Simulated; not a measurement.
# Where Se_C puts its levels in the gap of SiC (P6_3mc), part 2 of 2

Charge states of Se_C in SiC (P6_3mc), set against the band edges. Model: a cell of 108 host atoms with 1 C taken out and 1 Se put in.

Place-levels on r2SCAN runs: charge-transition levels and formation energies with image-charge correction and potential alignment at the atomic sites; PAW set soft_1.

So far: Set-up; Charge states; Placing the levels, r2SCAN.

## (3) Placing the levels, r2SCAN (continued)

Levels between the charges placed, in eV above the valence top:

|  | gap (eV) | (+2/+1) | (+1/0) | (0/−1) |
| --- | --- | --- | --- | --- |
| r2SCAN | 2.37 | 1.85 | 2.22 | 2.40 |

Corrections by state:

| charge | moment (μB) | image terms and alignment (eV) | band filling (eV) | ε used | over the lowest of its charge, as the program ranks them, band filling apart (eV) |
| --- | --- | --- | --- | --- | --- |
| +2 | 0.0 | 0.990 | - | principal values (10.43, 10.43, 10.95) | 0.000 |
| +1 | 1.0 | 0.373 | - | principal values (10.43, 10.43, 10.95) | 0.000 |
| 0 | 0.0 | 0.000 | - | - | 0.000 |
| −1 | 1.0 | -0.150 | -0.322 | principal values (10.43, 10.43, 10.95) | 0.000 |
| 0 | 2.0 | 0.000 | - | - | 0.298 |

The charged structures listed were also run neutral, and place-levels reads from each pair, by the potential or the spins, how wide the charge is by which they differ; that can be the carrier of either run.

| charge | rms radius (Å) | spread where it is widest against the cell (Å) | wide from (Å) | reading |
| --- | --- | --- | --- | --- |
| +2 | 4.8 | 2.76 | 1.39 | wide |
| +1 | 4.8 | 2.80 | 1.39 | wide |
| −1 | 6.0 | 3.48 | 1.39 | wide |

The neutral runs of these pairs need not share the spin of the lowest neutral state, and very wide values only mean spread over the cell.

From the program's caveats on the states, each cut to its opening words:

- charge +2, +1 (1 μB): it parts from the run at its places by a charge that spreads by about 2.8 Å along one vector (1.4 Å or more is wide), by its potential at epsilon [7.09, 7.09, [...]
- charge +1 (1 μB): its sublattices stand up to 0.0370 Å off the host's, which by the two runs' forces adds about +0.01 eV to its energy against the host's, and moves the band [...]
- charge +1 (1 μB), −1 (1 μB), 0 (2 μB): flagged: stability check not made
- charge 0: its alignment with the host at atomic sites is doubtful: the mean over the far sites moves by -0.0511 eV from their farther parts to their nearer, more than [...]
- charge 0: its sublattices stand up to 0.0346 Å off the host's, which by the two runs' forces adds about +0.03 eV to its energy against the host's, and moves the band [...]
- charge −1 (1 μB): it parts from the run at its places by a charge that spreads by about 3.5 Å along one vector (1.4 Å or more is wide), by its potential at epsilon [7.09, 7.09, [...]
- charge −1 (1 μB): a band-filling correction moves a carrier to the host's band edge, which changes its energy by -0.322 eV
- charge −1 (1 μB): its alignment with the host at atomic sites is doubtful: the mean over the far sites moves by -0.1643 eV from their farther parts to their nearer, more than [...]
- charge −1 (1 μB): the host's ions (past the first shell or, of a walk that freed a part, those that it held) aren't shown at rest: they stand up to 0.072 Å off their sites, 2.59 [...]
- charge −1 (1 μB): its sublattices stand up to 0.0423 Å off the host's, which by the two runs' forces adds about +0.04 eV to its energy against the host's, and moves the band [...]
- charge −1 (1 μB): its moments are held at its close (magnetization.spin_locking), by a field of 0.021 eV a Bohr magneton, and its energy and levels are of the state that this [...]
- charge 0 (2 μB): its alignment with the host at atomic sites is doubtful: the mean over the far sites moves by -0.1122 eV from their farther parts to their nearer, more than [...]
- charge 0 (2 μB): its moments are held at its close (magnetization.spin_locking), by a field of 0.201 eV a Bohr magneton, and its energy and levels are of the state that this [...]

The host's formation energy from the elements is -0.356 eV per atom; it sets how far the chemical potentials can move.

Limit set by the element alone; other compounds of these elements are not counted. Chemical potentials from the elements' reference states: C 0.00 eV, Si -0.71 eV, Se 0.00 eV. Formation energy by charge state (C-rich; gap 2.37 eV):

| charge | at valence top (eV) | at conduction bottom (eV) | correction included (eV) |
| --- | --- | --- | --- |
| +2 | 1.64 | 6.38 | 0.99 |
| +1 | 3.49 | 5.86 | 0.37 |
| 0 | 5.70 | 5.70 | 0.00 |
| −1 | 8.11 | 5.74 | -0.47 |

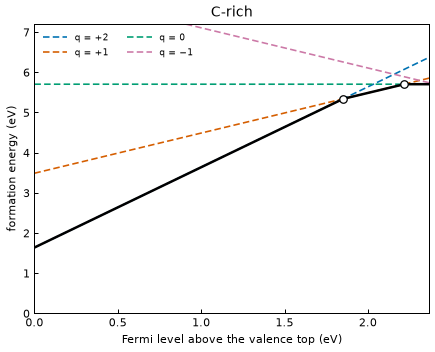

Formation energy against Fermi level; the thick line follows the lowest charge state and circles mark the transition levels.

Limit set by the element alone; other compounds of these elements are not counted. Chemical potentials from the elements' reference states: Si 0.00 eV, C -0.71 eV, Se 0.00 eV. Formation energies (Si-rich), with the Fermi level at the valence top and at the conduction bottom (gap 2.37 eV):

| charge | at valence top (eV) | at conduction bottom (eV) | correction included (eV) |
| --- | --- | --- | --- |
| +2 | 0.93 | 5.66 | 0.99 |
| +1 | 2.77 | 5.14 | 0.37 |
| 0 | 4.99 | 4.99 | 0.00 |
| −1 | 7.40 | 5.03 | -0.47 |

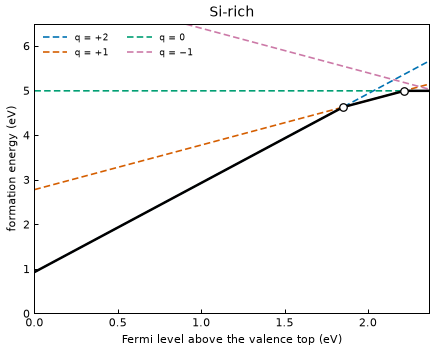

Formation energy against Fermi level; the thick line follows the lowest charge state and circles mark the transition levels.

The charge transition levels (eV, zero at the valence-band top of the host):

|  | conduction bottom | valence top |
| --- | --- | --- |
| Se_C | 2.37 | 0.00 |

|  | level | energy (eV) |
| --- | --- | --- |
| Se_C | (+2/+1) | 1.85 |
| Se_C | (+1/0) | 2.22 |
| Se_C | (0/−1) | 2.40 |

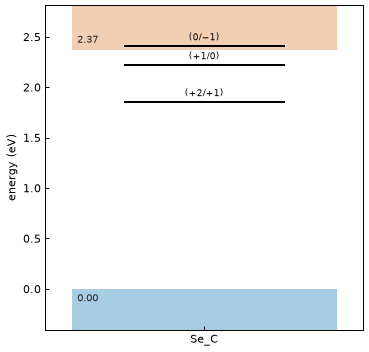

Charge transition levels. Shaded: valence and conduction bands.

## (4) Effect of the sampling

The relaxations' own energies give the levels at their sampling, for comparison.

levels.relax_mesh.yaml reads:

```yaml
host:
  run: host.relax.run
states: [qm1_M1.relax.run, q0.relax.run, qp1_M1.relax.run, qp2.relax.run, q0_M2.relax.run]
chemical_potentials:
  C:
    energy: -251.553391
    dataset: "<sha256 of the dataset>"
  Se:
    energy: -5478.140172
    dataset: "<sha256 of the dataset>"
```

The run is started by

```console
dft place-levels levels.relax_mesh.yaml -- --threads 4 --pin off --max-ram 15073MiB
```

The program printed:

```text
(+2/+1) 1.858 eV above the valence edge, 0.520 eV under the conduction edge
(+1/0) 2.238 eV above the valence edge, 0.141 eV under the conduction edge
[...]
formation energy of charge +2: +1.535 eV with the Fermi level at the valence edge
formation energy of charge +1: +3.393 eV with the Fermi level at the valence edge
formation energy of charge 0: +5.631 eV with the Fermi level at the valence edge
formation energy of charge -1: +8.055 eV with the Fermi level at the valence edge
  edges by r2scan, gap 2.378 eV; the host is sampled to repeats of 16.00 Å
[... the lines on each state left out ...]
```

The job ended after 0.35 s (4 threads of Intel Xeon Platinum 8259CL at 2.50GHz (Skylake/Cascade Lake), shared host).

Levels between neighbouring charges, in eV above the valence top:

|  | gap (eV) | (+2/+1) | (+1/0) | (0/−1) |
| --- | --- | --- | --- | --- |
| one point at (¼, ¼, ¼) | 2.38 | 1.86 | 2.24 | 2.42 |
| a 2×2×2 shifted mesh | 2.37 | 1.85 | 2.22 | 2.40 |

Going from one point at (¼, ¼, ¼) to a 2×2×2 shifted mesh moves the levels that carry no band-filling term by up to 0.02 eV and formation energies against the elements by up to 0.10 eV; band-filling terms, which differ between samplings, are in these energies.

## (5) Results

- gap of the host: 2.37 eV (r2SCAN)
- level (plus 2/plus 1): 1.85 eV above the valence top
- level (plus 1/0): 2.22 eV above the valence top
- level (0/minus 1): 2.40 eV above the valence top, past the conduction bottom (2.73 eV above the valence top without the band-filling term)
- lowest of the charges placed, just above the valence top (0.02 eV): +2
- lowest of the charges placed, just below the conduction bottom (0.02 eV): 0
- lowest formation energy at mid-gap of the charges run, C-rich: 4.01 eV
- lowest formation energy at mid-gap of the charges run, Si-rich: 3.29 eV

**Reading.** Of the charges placed (−1, 0, +1 and +2), the lowest changes at 1.85 eV (+2/+1) and 2.22 eV (+1/0) above the valence top, in a gap of 2.37 eV. (+2/+1) and (+1/0) lie nearer to a band edge than the share of the finite-size correction in them (0.62 and 0.37 eV), and that correction holds for a localised charge alone. Charges above +2 were not placed, so these runs say nothing of levels that involve them. States placed: +2 at 0 μB; +1 at 1 μB; 0 at 0 μB and 2 μB; −1 at 1 μB. Other spin states or structures, where not listed, weren't placed. The program finds carriers beyond a band edge of the host and adds a band-filling term at charge −1 (-0.32 eV); steps to such a charge show no bound level, and a defect level inside a band would be read the same way. Se is taken at its element; compounds, which aren't counted here, bound the chemical potentials and would shift these formation energies. Going from one point at (¼, ¼, ¼) to a 2×2×2 shifted mesh moves the levels that carry no band-filling term by up to 0.02 eV and formation energies against the elements by up to 0.10 eV; band-filling terms, which differ between samplings, are in these energies. The program doubts the alignment of potentials for at least one state, a sign that the cell is small. Keep in mind: r2SCAN makes the gap too small and tends to spread out bound carriers; force components of up to 0.29 eV/Å remain in a run at the final settings.

Calculation against experiment:

| quantity | measured | r2SCAN |
| --- | --- | --- |
| band gap (least gap of the host) (eV) | 3.03 | 2.37 (-0.66 eV) |

Measured values from arxiv:1806.04908 (2018).

How well it matches: The band gap is off by -0.66 eV: a clear miss. Local and semilocal functionals usually give gaps below the measured ones. Zero-point and thermal motion shift the measured gap.

[Logs are printed without paths, hosts, clocks, repeated set-up lines and the standing remarks that a program may print on its own settings, such as how far it seeks lower states.]

[Hosts, paths, dates, database ids (printed as entryN), source tags and the programs' standing remarks are cut or masked in the printed files.]

[Where a table of states has a column of steps, it counts the stored structures, which are thinned; the runs took as many ionic steps or more.]

[A defect's name tells the site on which it was built; relaxed atoms can leave that site.]

[For some hosts the program warned that the k-mesh of the response run may be too coarse for force constants and the static dielectric constant; such warnings are not shown here.]
